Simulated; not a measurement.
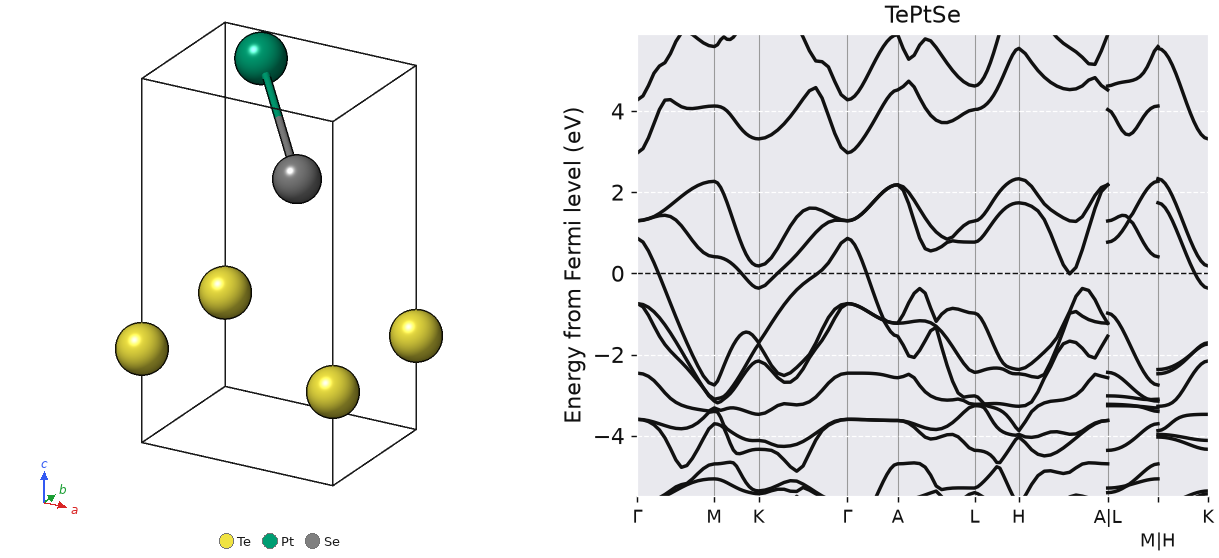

Band structure, beside the structure. Energies are counted from the Fermi level.

The material is TePtSe, space group P3m1, 3 atoms in the cell.

Level of theory: DFT PBE, scalar-relativistic, plane waves, PAW, no spin polarisation, 12×12×10 k mesh, 420 eV cutoff.

### Is there a gap at the Fermi level?

A metal: 2 bands cross the Fermi level along this path.

### Which levels at M lie nearest to the Fermi level?

At M the nearest levels lie 2.75 eV below and 0.41 eV above the Fermi level.

Spin-orbit coupling is left out, which matters for Pt.

Run time: the PBE single point behind this needed 5 min of wall time on one thread of Intel Xeon at 2.5 GHz (Skylake/Cascade Lake). Shared host; development build.
